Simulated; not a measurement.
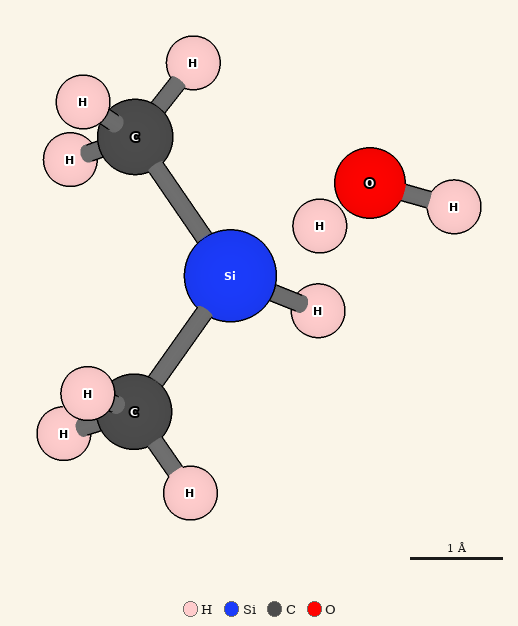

Fig. 1: The input geometry (ball-and-stick view, seen at a tilt). Bond lengths as drawn: C–H 1.09 Å, C–Si 1.90 Å, H–O 0.96 Å and H–Si 1.47 Å.

Geometry relaxation, with input and output: C₂H₉OSi (part 1 of 2)

The run: geometry relaxation of C₂H₉OSi, multiplicity 2. Method and program: UKS PBE0-D4/def2-SVP.

The input holds or restrains some coordinates. Forces given for the steps count only the free coordinates. Figures and captions count atoms from 1; the log counts them from 0 in places.

The input
```yaml
crystal:
  periodic: [false, false, false]
  atoms:
    - {symbol: H, position_ang: [-1.618300, 0.008400, -0.492200]}
    - {symbol: Si, position_ang: [-0.019900, -0.380400, 0.402300]}
    - {symbol: C, position_ang: [1.181700, -1.013000, -0.923600]}
    - {symbol: C, position_ang: [0.520400, 1.261300, 1.181900]}
    - {symbol: O, position_ang: [-2.650600, 0.417800, -1.111100]}
    - {symbol: H, position_ang: [-0.300200, -1.409800, 1.412600]}
    - {symbol: H, position_ang: [0.916100, -2.015700, -1.246600]}
    - {symbol: H, position_ang: [1.181700, -0.374800, -1.802800]}
    - {symbol: H, position_ang: [2.200800, -1.047300, -0.542100]}
    - {symbol: H, position_ang: [1.513000, 1.179500, 1.620400]}
    - {symbol: H, position_ang: [-0.165500, 1.563700, 1.968700]}
    - {symbol: H, position_ang: [0.548200, 2.059800, 0.446700]}
    - {symbol: H, position_ang: [-3.307400, -0.249400, -0.914100]}
basis:
  gaussian: {orbitals: def2-SVP}
magnetization: {spin_polarized: true, initial_magnetization: 1}
hamiltonian: {xc: pbe0, dispersion: d4}
relax: {f_tol: 0.04, max_steps: 150, escape_saddle: false, constraints: [{distance: [0, 4]}, {distance: [0, 1]}]}
```

Launch command:
```bash
dft run in.yaml --threads 8 --pin off --events-out ev --progress --plain --max-ram 19148MiB
```

What the program printed
```
Functional definition: PBE0
  name "PBE0"
  cite "Adamo & Barone, J. Chem. Phys. 110, 6158 (1999) doi:10.1063/1.478522"
  cite "Perdew, Burke & Ernzerhof, Phys. Rev. Lett. 77, 3865 (1996) doi:10.1103/PhysRevLett.77.3865"
  parent pbe
  parameter a = 0.25
  parameter kappa = 0.804
  parameter beta = 0.06672455060314922
  exchange = (1 - a)*pbe_x(kappa = kappa, mu = beta*pi^2/3) + a*exact_x
  correlation = pbe_c(beta = beta)
1134 factors; integrals over basis functions are off by at most 3.1e-4 eV
mean field evaluation 1: about -12118.8034 eV, gradient 5.0e1 eV
mean field evaluation 2: about -12096.3119 eV, gradient 8.1e1 eV
mean field evaluation 4: about -12129.4585 eV, gradient 3.6e0 eV
mean field evaluation 8: about -12129.6096 eV, gradient 2.4e-1 eV
mean field evaluation 16: about -12129.6106 eV, gradient 1.3e-3 eV
mean field -12129.61061754 eV, -445.7549684492 hartree, gradient 5.6e-5 eV, S^2 0.758348; 0 other end points of the search recorded, 0 dependent functions left out
the calculation of the forces begins
reference -12129.61064705 eV, -445.7549695338 hartree; 22, 21 occupied and 83, 84 virtual orbitals, 1134 factors
relax step   1: F+E_penalty+E_count = -12129.79114190 eV  Δ(F+E_penalty+E_count) = +0.000e0 eV  max|allowed force component| = 7.263e-1 eV/Å  Δτ_max = 0.0000 Å  (33 SCF iters, accepted)
  distance H 0 - O 4 held at 1.271333 Å   reaction = +2.7232e0 eV/Å
  distance H 0 - Si 1 held at 1.872479 Å   reaction = +3.1510e-1 eV/Å
these checks for a lower state are left out or cut short: starts, cluster_reference, orbital_swaps, neighbouring_geometries, increment
1134 factors; integrals over basis functions are off by at most 3.3e-4 eV
mean field -12129.67143882 eV, -445.7572035902 hartree, gradient 2.5e-5 eV, S^2 0.758398; 0 other end points of the search recorded, 0 dependent functions left out
[... from here on the field's lines of each further geometry are left out, up to the last ...]
relax step   2: F+E_penalty+E_count = -12129.85259966 eV  Δ(F+E_penalty+E_count) = -6.146e-2 eV  max|allowed force component| = 2.148e-1 eV/Å  Δτ_max = 0.0862 Å  (34 SCF iters, accepted)
relax step   3: F+E_penalty+E_count = -12129.85901346 eV  Δ(F+E_penalty+E_count) = -6.414e-3 eV  max|allowed force component| = 2.742e-1 eV/Å  Δτ_max = 0.0852 Å  (34 SCF iters, accepted)
relax step   4: F+E_penalty+E_count = -12129.86554807 eV  Δ(F+E_penalty+E_count) = -6.535e-3 eV  max|allowed force component| = 1.146e-1 eV/Å  Δτ_max = 0.0870 Å  (34 SCF iters, accepted)
relax step   5: F+E_penalty+E_count = -12129.87448624 eV  Δ(F+E_penalty+E_count) = -8.938e-3 eV  max|allowed force component| = 3.972e-2 eV/Å  Δτ_max = 0.1225 Å  (35 SCF iters, accepted)
relax step   6: F+E_penalty+E_count = -12129.86416962 eV  Δ(F+E_penalty+E_count) = +1.032e-2 eV  max|allowed force component| = 7.640e-1 eV/Å  Δτ_max = 0.1952 Å  (35 SCF iters, rejected (line search))
relax step   7: F+E_penalty+E_count = -12129.87967909 eV  Δ(F+E_penalty+E_count) = -5.193e-3 eV  max|allowed force component| = 2.254e-1 eV/Å  Δτ_max = 0.0934 Å  (35 SCF iters, accepted)
relax step   8: F+E_penalty+E_count = -12129.88434028 eV  Δ(F+E_penalty+E_count) = -4.661e-3 eV  max|allowed force component| = 4.206e-1 eV/Å  Δτ_max = 0.0978 Å  (35 SCF iters, accepted)
relax step   9: F+E_penalty+E_count = -12129.88756204 eV  Δ(F+E_penalty+E_count) = -3.222e-3 eV  max|allowed force component| = 7.071e-1 eV/Å  Δτ_max = 0.1284 Å  (35 SCF iters, accepted)
relax step  10: F+E_penalty+E_count = -12129.89238399 eV  Δ(F+E_penalty+E_count) = -4.822e-3 eV  max|allowed force component| = 5.367e-1 eV/Å  Δτ_max = 0.0368 Å  (31 SCF iters, accepted)
relax step  11: F+E_penalty+E_count = -12129.90295802 eV  Δ(F+E_penalty+E_count) = -1.057e-2 eV  max|allowed force component| = 4.881e-2 eV/Å  Δτ_max = 0.0850 Å  (35 SCF iters, accepted)
relax step  12: F+E_penalty+E_count = -12129.91078968 eV  Δ(F+E_penalty+E_count) = -7.832e-3 eV  max|allowed force component| = 1.393e-1 eV/Å  Δτ_max = 0.1917 Å  (35 SCF iters, accepted)
relax step  13: F+E_penalty+E_count = -12129.90914021 eV  Δ(F+E_penalty+E_count) = +1.649e-3 eV  max|allowed force component| = 3.567e-1 eV/Å  Δτ_max = 0.1957 Å  (34 SCF iters, rejected (line search))
relax step  14: F+E_penalty+E_count = -12129.91326570 eV  Δ(F+E_penalty+E_count) = -2.476e-3 eV  max|allowed force component| = 9.480e-2 eV/Å  Δτ_max = 0.0978 Å  (33 SCF iters, accepted)
relax step  15: F+E_penalty+E_count = -12129.91700246 eV  Δ(F+E_penalty+E_count) = -3.737e-3 eV  max|allowed force component| = 1.946e-2 eV/Å  Δτ_max = 0.0421 Å  (30 SCF iters, accepted)
relax step  16: F+E_penalty+E_count = -12129.91696017 eV  Δ(F+E_penalty+E_count) = +4.229e-5 eV  max|allowed force component| = 1.168e-1 eV/Å  Δτ_max = 0.1303 Å  (33 SCF iters, rejected (line search))
the calculation of the forces begins
reference -12129.73062593 eV, -445.7593786763 hartree; 22, 21 occupied and 83, 84 virtual orbitals, 1134 factors
relax step  17: F+E_penalty+E_count = -12129.91775148 eV  Δ(F+E_penalty+E_count) = -7.490e-4 eV  max|allowed force component| = 2.704e-2 eV/Å  Δτ_max = 0.0635 Å  (30 SCF iters, accepted)
  distance H 0 - O 4 held at 1.271333 Å   reaction = +2.6927e0 eV/Å
  distance H 0 - Si 1 held at 1.872479 Å   reaction = +3.8066e-1 eV/Å
1134 factors; integrals over basis functions are off by at most 3.1e-4 eV
mean field evaluation 128: about -12129.7245 eV, gradient 5.0e-2 eV
```

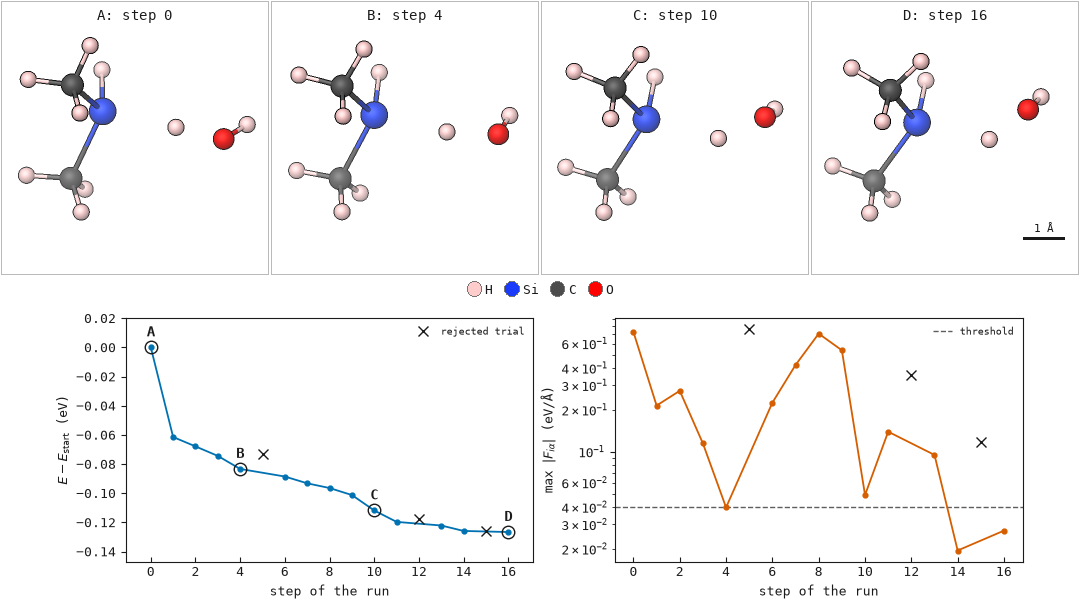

Fig. 2: Frames of the restrained relaxation (ball-and-stick view, seen at a tilt) above the curves, on which the letters mark them (the first geometry is step 0 here and step 1 in the log).

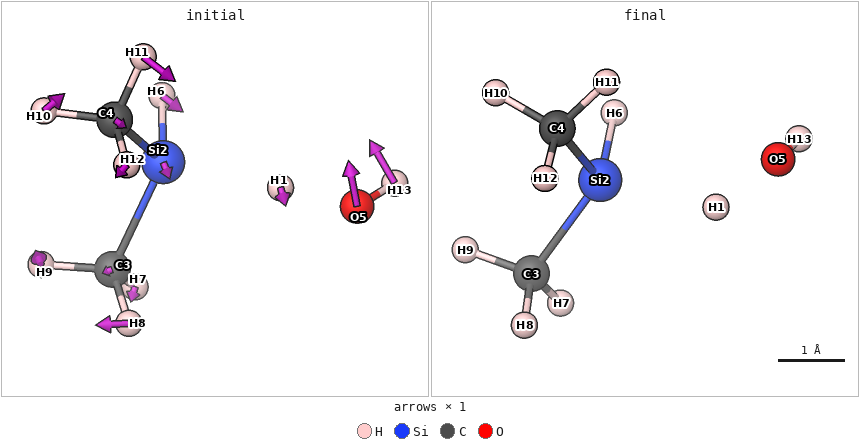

Fig. 3: Before (left) and after (right) the restrained relaxation, at one scale (ball-and-stick view, seen at a tilt). The pink arrows give the displacements, at true length. The largest move after the best rigid fit is that of H13, 0.78 Å. Largest moves by element: H 0.78 Å, O 0.74 Å, Si 0.29 Å, C 0.23 Å. Among the contacts that change: Si2–H6 1.469 → 1.498 Å, Si2–C4 1.896 → 1.872 Å, Si2–C3 1.898 → 1.880 Å, C3–H7 1.086 → 1.100 Å. The energy falls by 0.127 eV in 16 geometry steps. The largest force component goes from 0.73 to 0.027 eV/Å. The line search rejected the trial steps at points 5, 12, 15 (counted from 0) and went back. (Atoms are counted from 1 in the order of the input.)

```
mean field -12129.73059696 eV, -445.7593776115 hartree, gradient 7.5e-5 eV, S^2 0.757509; 1 other end points of the search recorded, 0 dependent functions left out
the calculation of the forces begins
reference -12129.73062593 eV, -445.7593786763 hartree; 22, 21 occupied and 83, 84 virtual orbitals, 1134 factors
Total energy: -12129.91778046 eV, -445.7662564783 hartree
Atom 0 at    -1.610699     0.123942    -0.803664 Å, force    -2.037611     0.861939     1.079561 eV/Å
Atom 1 at    -0.044560    -0.356675     0.103196 Å, force    -0.320285     0.096358    -0.181950 eV/Å
Atom 2 at     1.361274    -1.021869    -0.952656 Å, force    -0.003648    -0.000384     0.007806 eV/Å
Atom 3 at     0.370731     1.219040     1.024034 Å, force    -0.001859    -0.002557     0.012336 eV/Å
Atom 4 at    -2.722401     0.575097    -0.383109 Å, force     2.340396    -0.981148    -0.888077 eV/Å
Atom 5 at    -0.552397    -1.412782     1.035913 Å, force     0.002572     0.000073    -0.002862 eV/Å
Atom 6 at     1.057952    -1.926885    -1.500117 Å, force     0.000165     0.002383     0.001978 eV/Å
Atom 7 at     1.697689    -0.271521    -1.684236 Å, force    -0.000279     0.000600    -0.000742 eV/Å
Atom 8 at     2.221010    -1.283309    -0.312149 Å, force     0.001196     0.000205    -0.003684 eV/Å
Atom 9 at     1.113572     1.033280     1.817618 Å, force    -0.012372     0.004298    -0.012365 eV/Å
Atom 10 at    -0.545919     1.623084     1.479330 Å, force     0.013999    -0.007076    -0.010008 eV/Å
Atom 11 at     0.777413     1.979406     0.339765 Å, force    -0.002157    -0.001732     0.003047 eV/Å
Atom 12 at    -3.123665    -0.280710    -0.163825 Å, force     0.019885     0.027039    -0.005040 eV/Å
Dipole moment:     0.415767    -0.304196     0.039740 e Å
```

Trajectory as extended XYZ (Å, eV, eV/Å), 17 frames, from step=1 to step=17
```
13
Properties=species:S:1:pos:R:3:forces:R:3 step=1 energy=-12129.79114
H    -1.6183    0.0084   -0.4922   -2.0853   0.6758  -1.1096
Si   -0.0199   -0.3804    0.4023    0.1394   0.6716  -0.7480
C     1.1817   -1.0130   -0.9236   -0.4507   0.2064   0.5102
C     0.5204    1.2613    1.1819   -0.2512  -0.6457  -0.2346
O    -2.6506    0.4178   -1.1111    2.6385  -0.1507   1.0101
H    -0.3002   -1.4098    1.4126   -0.0961  -0.3450   0.3751
H     0.9161   -2.0157   -1.2466   -0.1790  -0.4590  -0.1115
H     1.1817   -0.3748   -1.8028   -0.0593   0.3634  -0.3553
H     2.2008   -1.0473   -0.5421    0.4398  -0.0027   0.2486
H     1.5130    1.1795    1.6204    0.4680  -0.1197   0.1895
H    -0.1655    1.5637    1.9687   -0.3454   0.0874   0.3385
H     0.5482    2.0598    0.4467   -0.0081   0.3200  -0.4247
H    -3.3074   -0.2494   -0.9141   -0.2105  -0.6018   0.3118
13
Properties=species:S:1:pos:R:3:forces:R:3 step=2 energy=-12129.85260
H    -1.6227    0.0348   -0.4919   -1.9581   0.7396  -1.1442
Si   -0.0163   -0.3682    0.3819   -0.1626   0.2759  -0.3421
C     1.1838   -1.0073   -0.9237   -0.1599   0.0730   0.1592
C     0.5163    1.2576    1.1690   -0.0825  -0.2148  -0.0975
O    -2.6658    0.4259   -1.1044    2.1973  -0.8446   1.3081
H    -0.3077   -1.4043    1.4113   -0.0383  -0.1094   0.1066
H     0.8790   -2.0003   -1.2803   -0.0197  -0.0569  -0.0295
H     1.2177   -0.3278   -1.7860    0.0088   0.0516  -0.0510
H     2.1996   -1.0863   -0.5071    0.0585  -0.0132   0.0341
H     1.5048    1.1529    1.6394    0.0879  -0.0136   0.0455
H    -0.2010    1.5715    1.9383   -0.0598   0.0220   0.0526
H     0.5756    2.0502    0.4123    0.0139   0.0763  -0.0716
H    -3.2633   -0.2985   -0.8587    0.1145   0.0140   0.0298
13
Properties=species:S:1:pos:R:3:forces:R:3 step=3 energy=-12129.85901
H    -1.6245    0.0505   -0.4965   -1.9269   0.7283  -1.1104
Si   -0.0152   -0.3533    0.3714   -0.3675   0.0733  -0.1796
C     1.1785   -0.9973   -0.9239    0.0545  -0.0315  -0.0568
C     0.5217    1.2611    1.1586    0.0160   0.0259   0.0156
O    -2.6931    0.4056   -1.0866    2.1631  -1.0442   1.3932
H    -0.3240   -1.3964    1.4051    0.0041   0.0286  -0.0272
H     0.8287   -1.9603   -1.3356    0.0624   0.1202   0.0340
H     1.2740   -0.2768   -1.7559    0.0044  -0.1033   0.1009
H     2.1807   -1.1511   -0.4792   -0.1214   0.0061  -0.0736
H     1.4925    1.1365    1.6716   -0.0681   0.0252  -0.0258
H    -0.2226    1.5993    1.8978    0.0580  -0.0065  -0.0447
H     0.6307    2.0474    0.3930   -0.0007  -0.0483   0.0653
H    -3.2273   -0.3651   -0.8196    0.1221   0.2259  -0.0909
13
Properties=species:S:1:pos:R:3:forces:R:3 step=4 energy=-12129.86555
H    -1.6179    0.0892   -0.5384   -2.0197   0.5287  -1.0467
Si   -0.0221   -0.3286    0.3476   -0.3894   0.0849  -0.2028
C     1.1812   -0.9934   -0.9260    0.0280  -0.0302  -0.0318
C     0.5309    1.2645    1.1628   -0.0021   0.0147   0.0240
O    -2.7292    0.3551   -1.0957    2.4906  -0.5227   1.2071
H    -0.3716   -1.3705    1.3644   -0.0140  -0.0130   0.0132
H     0.8233   -1.9477   -1.3458    0.0269   0.0684   0.0190
H     1.3065   -0.2766   -1.7534    0.0122  -0.0381   0.0284
H     2.1700   -1.1672   -0.4655   -0.0442  -0.0003  -0.0324
H     1.4878    1.1160    1.6914   -0.0117   0.0135  -0.0015
H    -0.2181    1.6092    1.8928    0.0287  -0.0048  -0.0280
H     0.6693    2.0564    0.4109    0.0092   0.0046   0.0176
H    -3.2102   -0.4064   -0.7450   -0.1146  -0.1057   0.0341
```

Cost: the PBE0-D4/def2-SVP run behind this (13 atoms in its input) took 20 s of wall time on 8 threads of Intel Xeon at 2.6 GHz. The host was shared with other jobs. The program was a development build.
